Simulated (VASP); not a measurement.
# Geometry relaxation, with input and output: Bi2Se3 (part 1 of 4)

System: Bi2Se3 (slab, 15 atoms in the cell).
Method: Kohn-Sham DFT of a periodic cell, PBE with D3(BJ), VASP PAW PBE potentials, recommended, no spin polarisation (VASP 6.6.1).

The structure derives from an entry of the Crystallography Open Database.

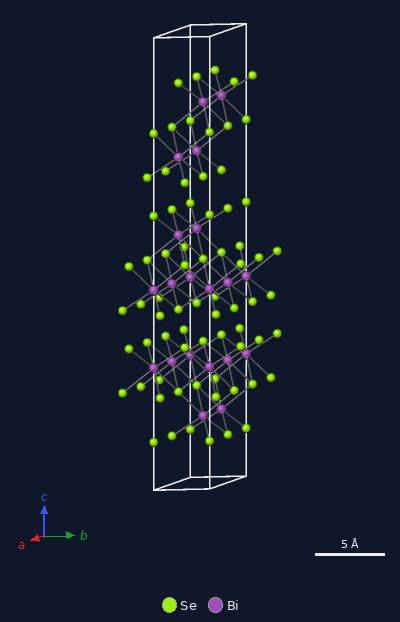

The structure as given in the input (ball-and-stick view of the 2 × 1 repeat of the cell, with the vacuum cut short, seen slightly off an axis; bonded neighbours outside the cell are drawn too). An atom can appear more than once, as a periodic image. Near neighbours in the periodic cell (some may lie outside the picture): Se has 3 Bi at 2.86 Å; Se has 6 Bi at 3.07 Å; Bi has 6 Se at 2.86 to 3.07 Å.

### INCAR
```
PREC     = Accurate       # precision mode
ENCUT    = 600            # plane-wave cutoff, eV
EDIFF    = 1E-7           # SCF threshold, eV
ISMEAR   = 0              # smearing method
SIGMA    = 0.03           # smearing width, eV
LREAL    = F              # projectors in reciprocal space
LASPH    = T              # aspherical terms in the spheres
NELM     = 80             # most SCF steps
ALGO     = Normal         # electronic algorithm
ISIF     = 3              # what is computed and relaxed
LWAVE    = F              # write WAVECAR
LCHARG   = F              # write CHGCAR
GGA      = PE             # functional
IVDW     = 12             # dispersion correction
IBRION   = 2              # ionic algorithm
NSW      = 90             # ionic steps
EDIFFG   = -0.005         # ionic threshold
LATTICE_CONSTRAINTS= .TRUE. .TRUE. .FALSE.
KPAR     = 4
```

### KPOINTS
```
Automatic mesh
0
Gamma
  9 9 1
```

### POSCAR
```
Bi2Se3                                  
1.0
    4.1366052035      0.0000000000      0.0000000000
   -2.0683026017      3.5824051938      0.0000000000
    0.0000000000      0.0000000000     44.0568509300
  Se              Bi            
     9     6
Direct
     0.0000000000000000    0.0000000000000000    0.2038060315306139
     0.6666666699999979    0.3333333300000021    0.2834482509182153
     0.3333333300000021    0.6666666699999979    0.3630844101865757
     0.6666666699999979    0.3333333300000021    0.4203435852201565
     0.3333333300000021    0.6666666699999979    0.5000000000000000
     0.0000000000000000    1.0000000000000000    0.5796564147798433
     0.3333333300000021    0.6666666699999979    0.6369155898134242
     0.0000000000000000    1.0000000000000000    0.7165517490817849
     0.6666666699999979    0.3333333300000021    0.7961939684693862
     0.3333333300000021    0.6666666699999979    0.2395560869896001
     0.0000000000000000    0.0000000000000000    0.3272118282745213
     0.0000000000000000    0.0000000000000000    0.4561938765030213
     0.6666666699999979    0.3333333300000021    0.5438061234969788
     0.6666666699999979    0.3333333300000021    0.6727881717254787
     0.3333333300000021    0.6666666699999979    0.7604439130103998
```

Command:
```bash
cat potpaw_PBE.64/Se/POTCAR potpaw_PBE.64/Bi_d/POTCAR > POTCAR
mpirun -np 4 vasp_std > vasp.out
```

### OSZICAR
```
N       E                     dE             d eps       ncg     rms          rms(c)
DAV:   1     0.159073327423E+04    0.15907E+04   -0.70268E+04  2192   0.173E+03
DAV:   2     0.152278487162E+03   -0.14385E+04   -0.13992E+04  2290   0.421E+02
DAV:   3    -0.497906755008E+02   -0.20207E+03   -0.19593E+03  2520   0.183E+02
DAV:   4    -0.622488340657E+02   -0.12458E+02   -0.12265E+02  2346   0.440E+01
DAV:   5    -0.629212235409E+02   -0.67239E+00   -0.67041E+00  2976   0.965E+00    0.885E+00
DAV:   6    -0.604408779048E+02    0.24803E+01   -0.54108E+00  2564   0.837E+00    0.551E+00
DAV:   7    -0.604815991762E+02   -0.40721E-01   -0.15043E+00  2552   0.355E+00    0.262E+00
DAV:   8    -0.605232322114E+02   -0.41633E-01   -0.22660E-01  2656   0.257E+00    0.911E-01
DAV:   9    -0.605181834267E+02    0.50488E-02   -0.79808E-02  2544   0.221E+00    0.477E-01
DAV:  10    -0.605066414890E+02    0.11542E-01   -0.21307E-02  2556   0.123E+00    0.225E-01
DAV:  11    -0.605080663935E+02   -0.14249E-02   -0.17531E-02  2616   0.519E-01    0.148E-01
DAV:  12    -0.605085048118E+02   -0.43842E-03   -0.41617E-03  2568   0.191E-01    0.998E-02
DAV:  13    -0.605085774293E+02   -0.72618E-04   -0.13487E-04  2856   0.147E-01    0.434E-02
DAV:  14    -0.605086751738E+02   -0.97745E-04   -0.40431E-04  2412   0.734E-02    0.228E-02
DAV:  15    -0.605086895645E+02   -0.14391E-04   -0.84963E-05  2730   0.275E-02    0.225E-02
DAV:  16    -0.605086908250E+02   -0.12605E-05   -0.39573E-06  2548   0.563E-03    0.204E-02
DAV:  17    -0.605087119494E+02   -0.21124E-04   -0.51945E-06  2674   0.985E-03    0.131E-02
DAV:  18    -0.605087406153E+02   -0.28666E-04   -0.77886E-06  2338   0.775E-03    0.631E-03
DAV:  19    -0.605087526217E+02   -0.12006E-04   -0.81614E-07  2106   0.309E-03    0.512E-03
DAV:  20    -0.605087713709E+02   -0.18749E-04   -0.91058E-07  1960   0.253E-03    0.410E-03
DAV:  21    -0.605087868214E+02   -0.15450E-04   -0.57240E-07  1826   0.218E-03    0.310E-03
DAV:  22    -0.605088066704E+02   -0.19849E-04   -0.16882E-06  1970   0.286E-03    0.228E-03
DAV:  23    -0.605088108292E+02   -0.41588E-05   -0.41739E-07  2066   0.158E-03    0.246E-03
DAV:  24    -0.605088140928E+02   -0.32636E-05   -0.63093E-08  1514   0.683E-04    0.211E-03
DAV:  25    -0.605088162930E+02   -0.22001E-05   -0.92667E-08  1618   0.920E-04    0.132E-03
DAV:  26    -0.605088174113E+02   -0.11183E-05   -0.65783E-08  1416   0.667E-04    0.700E-04
DAV:  27    -0.605088178158E+02   -0.40448E-06   -0.15096E-08  1314   0.484E-04    0.415E-04
DAV:  28    -0.605088182148E+02   -0.39900E-06   -0.13429E-08  1344   0.390E-04    0.289E-04
DAV:  29    -0.605088182839E+02   -0.69160E-07   -0.19741E-09  1242   0.319E-04
   1 F= -.66109256E+02 E0= -.66109256E+02  d E =-.661093E+02
       N       E                     dE             d eps       ncg     rms          rms(c)
DAV:   1    -0.605048923683E+02    0.39258E-02   -0.29284E-02  2556   0.107E+00    0.159E-01
DAV:   2    -0.605042319066E+02    0.66046E-03   -0.17044E-03  2672   0.296E-01    0.693E-02
DAV:   3    -0.605040856492E+02    0.14626E-03   -0.64896E-04  2808   0.190E-01    0.192E-02
DAV:   4    -0.605040853636E+02    0.28564E-06   -0.79993E-05  2536   0.109E-01    0.135E-02
DAV:   5    -0.605040866310E+02   -0.12675E-05   -0.19978E-05  2686   0.461E-02    0.711E-03
DAV:   6    -0.605040914159E+02   -0.47849E-05   -0.16086E-05  2348   0.199E-02    0.357E-03
DAV:   7    -0.605040914963E+02   -0.80336E-07   -0.40560E-06  2864   0.849E-03    0.229E-03
DAV:   8    -0.605040914660E+02    0.30283E-07   -0.84983E-08  1550   0.446E-03
   2 F= -.66109310E+02 E0= -.66109310E+02  d E =-.536742E-04
       N       E                     dE             d eps       ncg     rms          rms(c)
DAV:   1    -0.605045202816E+02   -0.42879E-03   -0.22793E-04  2568   0.945E-02    0.139E-02
DAV:   2    -0.605045160369E+02    0.42447E-05   -0.13129E-05  2664   0.262E-02    0.608E-03
DAV:   3    -0.605045145993E+02    0.14376E-05   -0.49592E-06  2784   0.169E-02    0.169E-03
DAV:   4    -0.605045142403E+02    0.35902E-06   -0.62637E-07  2360   0.942E-03    0.119E-03
DAV:   5    -0.605045139226E+02    0.31775E-06   -0.12030E-07  1484   0.425E-03    0.624E-04
DAV:   6    -0.605045135493E+02    0.37325E-06   -0.11126E-07  1288   0.207E-03    0.253E-04
DAV:   7    -0.605045135738E+02   -0.24444E-07   -0.42121E-08  1188   0.138E-03
   3 F= -.66109311E+02 E0= -.66109311E+02  d E =-.546519E-04
       N       E                     dE             d eps       ncg     rms          rms(c)
DAV:   1    -0.605047108932E+02   -0.19734E-03   -0.49031E-05  2556   0.437E-02    0.644E-03
DAV:   2    -0.605047101631E+02    0.73014E-06   -0.28433E-06  2600   0.122E-02    0.280E-03
DAV:   3    -0.605047097994E+02    0.36369E-06   -0.10595E-06  2368   0.774E-03    0.756E-04
DAV:   4    -0.605047096417E+02    0.15766E-06   -0.12843E-07  1512   0.428E-03    0.538E-04
DAV:   5    -0.605047094954E+02    0.14631E-06   -0.34718E-08  1384   0.217E-03    0.294E-04
DAV:   6    -0.605047093292E+02    0.16627E-06   -0.32480E-08  1166   0.112E-03    0.148E-04
DAV:   7    -0.605047093439E+02   -0.14750E-07   -0.11064E-08  1158   0.728E-04
   4 F= -.66109311E+02 E0= -.66109311E+02  d E =-.547466E-04
       N       E                     dE             d eps       ncg     rms          rms(c)
DAV:   1    -0.605046280769E+02    0.81252E-04   -0.22023E-03  2202   0.129E-01    0.768E-03
DAV:   2    -0.605046340694E+02   -0.59925E-05   -0.67116E-05  2832   0.426E-02    0.424E-03
DAV:   3    -0.605046342665E+02   -0.19710E-06   -0.71167E-06  2418   0.182E-02    0.246E-03
DAV:   4    -0.605046340725E+02    0.19399E-06   -0.62762E-07  2110   0.692E-03    0.187E-03
DAV:   5    -0.605046339303E+02    0.14225E-06   -0.18597E-07  1498   0.394E-03    0.107E-03
DAV:   6    -0.605046338433E+02    0.87028E-07   -0.19137E-07  1342   0.238E-03
   5 F= -.66109319E+02 E0= -.66109319E+02  d E =-.800444E-05
```

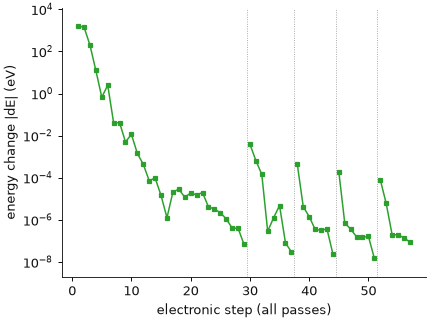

Convergence of the self-consistent field: energy change |dE| against the electronic step. Each stretch between dotted lines is the SCF of one geometry step of a relaxation. The 5 ionic steps take 6 to 29 electronic steps each. The density is held fixed in the first few steps, and dE rises again when its update begins.

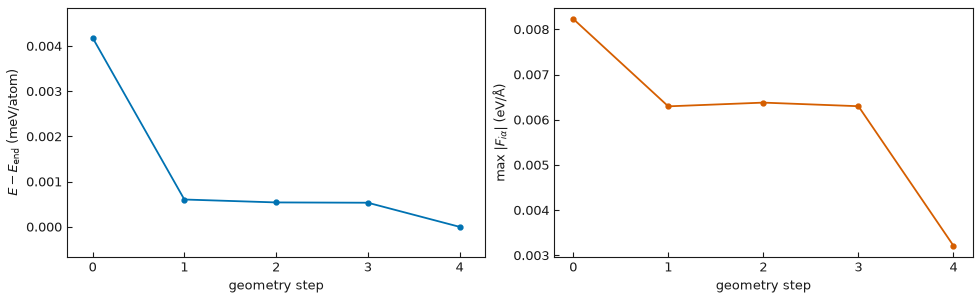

Progress of the relaxation, step by step (steps are counted from 0). Over 4 geometry steps the energy falls by next to nothing (0.0 meV per atom). The largest force component goes from 0.0082 to 0.0032 eV/Å. The atoms keep their places relative to the cell (all moves are under 0.005 Å). 

### Parts of OUTCAR
```
PREC = Accurate
   ENCUT = 600
   EDIFF = 1E-7
   ISMEAR = 0
   LREAL = F
   LASPH = T
   NELM = 80
   ISIF = 3
   GGA = PE
   IVDW = 12
   IBRION = 2
   NSW = 90
   EDIFFG = -0.005
 IVDW          = 12
 VDW_S6        =  1.00000000  s6, scaling of the dipole-dipole dispersion
 VDW_S8        =  0.78750002  s8, scaling of the dipole-quadrupole dispersion
 VDW_A1        =  0.42890000  a1, scaling of the critical radii
 VDW_A2        =  4.44070005  a2, offset of the critical radii
 VDW_RADIUS    = 50.20216178  two-body interaction cutoff (in Angstroms)
 VDW_CNRADIUS  = 21.16708996  CN, coordination number cutoff (in Angstroms)

 ion  position               nearest neighbor table
   1  0.000  0.000  0.204-  10 2.86  10 2.86  10 2.86
   2  0.667  0.333  0.283-  11 3.07  11 3.07  11 3.07  10 3.07  10 3.07  10 3.07
   3  0.333  0.667  0.363-  11 2.86  11 2.86  11 2.86
   4  0.667  0.333  0.420-  12 2.86  12 2.86  12 2.86
   5  0.333  0.667  0.500-  12 3.07  13 3.07  13 3.07  12 3.07  12 3.07  13 3.07
   6  0.000  0.000  0.580-  13 2.86  13 2.86  13 2.86
   7  0.333  0.667  0.637-  14 2.86  14 2.86  14 2.86
   8  0.000  0.000  0.717-  14 3.07  14 3.07  14 3.07  15 3.07  15 3.07  15 3.07
   9  0.667  0.333  0.796-  15 2.86  15 2.86  15 2.86
  10  0.333  0.667  0.240-   1 2.86   1 2.86   1 2.86   2 3.07   2 3.07   2 3.07
  11  0.000  0.000  0.327-   3 2.86   3 2.86   3 2.86   2 3.07   2 3.07   2 3.07
  12  0.000  0.000  0.456-   4 2.86   4 2.86   4 2.86   5 3.07   5 3.07   5 3.07
  13  0.667  0.333  0.544-   6 2.86   6 2.86   6 2.86   5 3.07   5 3.07   5 3.07
  14  0.667  0.333  0.673-   7 2.86   7 2.86   7 2.86   8 3.07   8 3.07   8 3.07
  15  0.333  0.667  0.760-   9 2.86   9 2.86   9 2.86   8 3.07   8 3.07   8 3.07

  LATTYP: Found a hexagonal cell.
 ALAT       =     4.1366052035
 C/A-ratio  =    10.6504848209

  Lattice vectors:

 A1 = (   4.1366052035,   0.0000000000,   0.0000000000)
 A2 = (  -2.0683026017,   3.5824051938,   0.0000000000)
 A3 = (   0.0000000000,   0.0000000000,  44.0568509300)

Analysis of symmetry for initial positions (statically):
=====================================================================
 Subroutine PRICEL returns:
 Original cell was already a primitive cell.

 Routine SETGRP: Setting up the symmetry group for a
 hexagonal supercell.

 Subroutine GETGRP returns: Found 12 space group operations
 (whereof  6 operations were pure point group operations)
 out of a pool of 24 trial point group operations.

The static configuration has the point symmetry C_3v.
 The point group associated with its full space group is D_3d.

Analysis of symmetry for dynamics (positions and initial velocities):
=====================================================================
 Subroutine PRICEL returns:
 Original cell was already a primitive cell.

 Routine SETGRP: Setting up the symmetry group for a
 hexagonal supercell.

 Subroutine GETGRP returns: Found 12 space group operations
 (whereof  6 operations were pure point group operations)
 out of a pool of 24 trial point group operations.

The dynamic configuration has the point symmetry C_3v.
 The point group associated with its full space group is D_3d.

 Subroutine INISYM returns: Found 12 space group operations
 (whereof  6 operations are pure point group operations),
 and found     1 'primitive' translations

----------------------------------------------------------------------------------------

                                     Primitive cell

  volume of cell :     652.8783

  direct lattice vectors                    reciprocal lattice vectors
     4.136605204  0.000000000  0.000000000     0.241744124  0.139571035  0.000000000
    -2.068302602  3.582405194  0.000000000     0.000000000  0.279142070  0.000000000
     0.000000000  0.000000000 44.056850930     0.000000000  0.000000000  0.022697945

  length of vectors
     4.136605204  4.136605205 44.056850930     0.279142070  0.279142070  0.022697945

  position of ions in fractional coordinates (direct lattice)
     0.000000000  0.000000000  0.203806032
     0.666666670  0.333333330  0.283448251
     0.333333330  0.666666670  0.363084410
     0.666666670  0.333333330  0.420343585
     0.333333330  0.666666670  0.500000000
     0.000000000  0.000000000  0.579656415
     0.333333330  0.666666670  0.636915590
     0.000000000  0.000000000  0.716551749
     0.666666670  0.333333330  0.796193968
     0.333333330  0.666666670  0.239556087
     0.000000000  0.000000000  0.327211828
     0.000000000  0.000000000  0.456193877
     0.666666670  0.333333330  0.543806123
     0.666666670  0.333333330  0.672788172
     0.333333330  0.666666670  0.760443913

  ion indices of the primitive-cell ions
   primitive index   ion index
                 1           1
                 2           2
                 3           3
                 4           4
                 5           5
                 6           6
                 7           7
                 8           8
                 9           9
                10          10
                11          11
                12          12
                13          13
                14          14
                15          15

----------------------------------------------------------------------------------------

 KPOINTS: Automatic mesh

Automatic generation of k-mesh.
 Grid dimensions read from file:
 generate k-points for:    9    9    1

 Generating k-lattice:

  Cartesian coordinates                     Fractional coordinates (reciprocal lattice)
     0.026860458  0.015507893  0.000000000     0.111111111  0.000000000  0.000000000
     0.000000000  0.031015786  0.000000000     0.000000000  0.111111111  0.000000000
     0.000000000  0.000000000  0.022697945     0.000000000  0.000000000  1.000000000

  Length of vectors
     0.031015786  0.031015786  0.022697945

  Shift w.r.t. Gamma in fractional coordinates (k-lattice)
     0.000000000  0.000000000  0.000000000

 Subroutine IBZKPT returns following result:
 ===========================================

 Found     12 irreducible k-points:

 Following reciprocal coordinates:
            Coordinates               Weight
  0.000000  0.000000  0.000000      1.000000
  0.111111  0.000000  0.000000      6.000000
  0.222222  0.000000  0.000000      6.000000
  0.333333  0.000000  0.000000      6.000000
  0.444444  0.000000  0.000000      6.000000
  0.111111  0.111111  0.000000      6.000000
  0.222222  0.111111  0.000000     12.000000
  0.333333  0.111111  0.000000     12.000000
  0.444444  0.111111  0.000000      6.000000
  0.222222  0.222222  0.000000      6.000000
  0.333333  0.222222  0.000000     12.000000
  0.333333  0.333333  0.000000      2.000000
   k-points           NKPTS =     12   k-points in BZ     NKDIM =     12   number of bands    NBANDS=     86
   number of dos      NEDOS =    301   number of ions     NIONS =     15
   total plane-waves  NPLWV = 466560
   dimension x,y,z NGX =    36 NGY =   36 NGZ =  360
   dimension x,y,z NGXF=    72 NGYF=   72 NGZF=  720
   ions per type =               9   6
   NGX,Y,Z   is equivalent  to a cutoff of  14.47, 14.47, 13.58 a.u.
   NGXF,Y,Z  is equivalent  to a cutoff of  28.94, 28.94, 27.17 a.u.
 SYSTEM =  unknown system
   PREC   = accura    normal or accurate (medium, high low for compatibility)
   ISTART =      0    job   : 0-new  1-cont  2-samecut
   ICHARG =      2    charge: 1-file 2-atom 10-const
   ISPIN  =      1    spin polarized calculation?
   LNONCOLLINEAR =      F non collinear calculations
   LSORBIT =      F    spin-orbit coupling
   LASPH  =      T    aspherical Exc in radial PAW
   ENCUT  =  600.0 eV  44.10 Ry    6.64 a.u.   8.26  8.26 87.99*2*pi/ulx,y,z
   NELM   =     80;   NELMIN=  2; NELMDL= -5     # of ELM steps
   EDIFF  = 0.1E-06   stopping-criterion for ELM
   LREAL  =      F    real-space projection
   EDIFFG = -.5E-02   stopping-criterion for IOM
   NSW    =     90    number of steps for IOM
   IBRION =      2    ionic relax: 0-MD 1-quasi-New 2-CG
   NFREE  =      1    steps in history (QN), initial steepest desc. (CG)
   ISIF   =      3    stress and relaxation
   ISYM   =      2    0-nonsym 1-usesym 2-fastsym
   POTIM  = 0.5000    time-step for ionic-motion
   TEBEG  =    0.0;   TEEND  =   0.0 temperature during run
   PSTRESS=    0.0 pullay stress
   NELECT =     144.0000    total number of electrons
   NUPDOWN=      -1.0000    fix difference up-down
   EMIN   =  10.00;   EMAX   =-10.00  energy-range for DOS
   EFERMI =   0.00;   METHOD = LEGACY
   ISMEAR =     0;   SIGMA  =   0.03  broadening in eV -4-tet -1-fermi 0-gaus
   EFERMI_NEDOS =   21; number of points for ismear=-14 and -15
   IALGO  =     38    algorithm
   IMIX   =      4    mixing-type and parameters
     AMIX     =   0.40;   BMIX     =  1.00
     AMIX_MAG =   1.60;   BMIX_MAG =  1.00
  volume/ion in A,a.u.               =      43.53       293.72
  Fermi-wavevector in a.u.,A,eV,Ry     =   0.989126  1.869177 13.311533  0.978370
  Thomas-Fermi vector in A             =   2.120702
   LORBIT       =      0    0 simple, 1 ext, 2 COOP (PROOUT), +10 PAW based schemes
   GGA     = PE    functional components
   LHFCALC =     F    Hartree Fock is set to
   AEXX    =    0.0000 exact exchange contribution
   IVDW    =    12    specifies the selected vdW correction
   LEPSILON=     F    determine dielectric tensor
   LRPA    =     F    only Hartree local field effects (RPA)
 conjugate gradient relaxation of ions
 non-spin polarized calculation
 Gauss-broadening in eV      SIGMA  =   0.03
  energy-cutoff  :      600.00
  volume of cell :      652.88
 maximum number of plane-waves:     21845
 NGX is ok and might be reduce to    36
   NGX = 17   NGY = 17   NGZ =175

--------------------------------------- Ionic step        1  -------------------------------------------

 number of electron     143.9999998 magnetization

 Free energy of the ion-electron system (eV)
  ---------------------------------------------------
  ext. energy  EPLUGINS =         0.00000000
  ---------------------------------------------------
  free energy    TOTEN  =       -60.50881828 eV
```

Timing: the PBE+D3(BJ) cell relaxation behind this (15 atoms in its input) needed 28 min of wall time on 4 MPI ranks of Intel Xeon Platinum 8488C (Sapphire Rapids). The host was shared with other jobs, which can slow a run.
